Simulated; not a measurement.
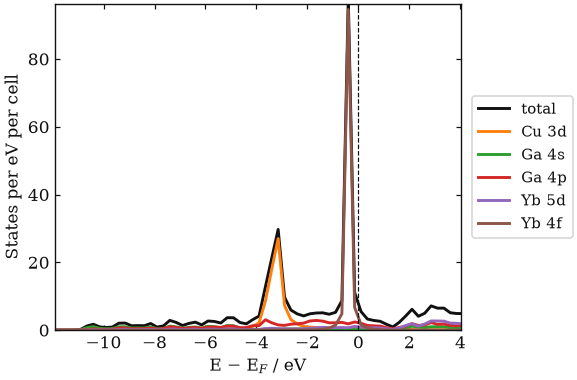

What does this figure show?

Density of states of YbGa$_{3}$Cu, space group C2/m (No. 12), 10 atoms in the cell, a database entry, rescaled. DFT with r2SCAN, PAW plane waves, no spin polarisation, 5×5×3 k mesh. Energies are counted from the Fermi level. The partial curves are projected on Löwdin-orthogonalised atomic shells.

It is a metal. The density of states at the Fermi level isn't well fixed here: it changes fast, and within 0.3 eV it runs from 3.7 to 63 per eV and cell. Over the range shown, the centre of the Cu 3d weight lies 3.1 eV below the Fermi level, and the shell is essentially full.

The atoms aren't at rest in this cell (largest force 0.7 eV/Å), so the relaxed material can differ. Spin-orbit coupling is left out, which matters for Yb.

The run behind this (10 atoms in its input) needed 76 s on one thread (processor not recorded). The program was a development build.
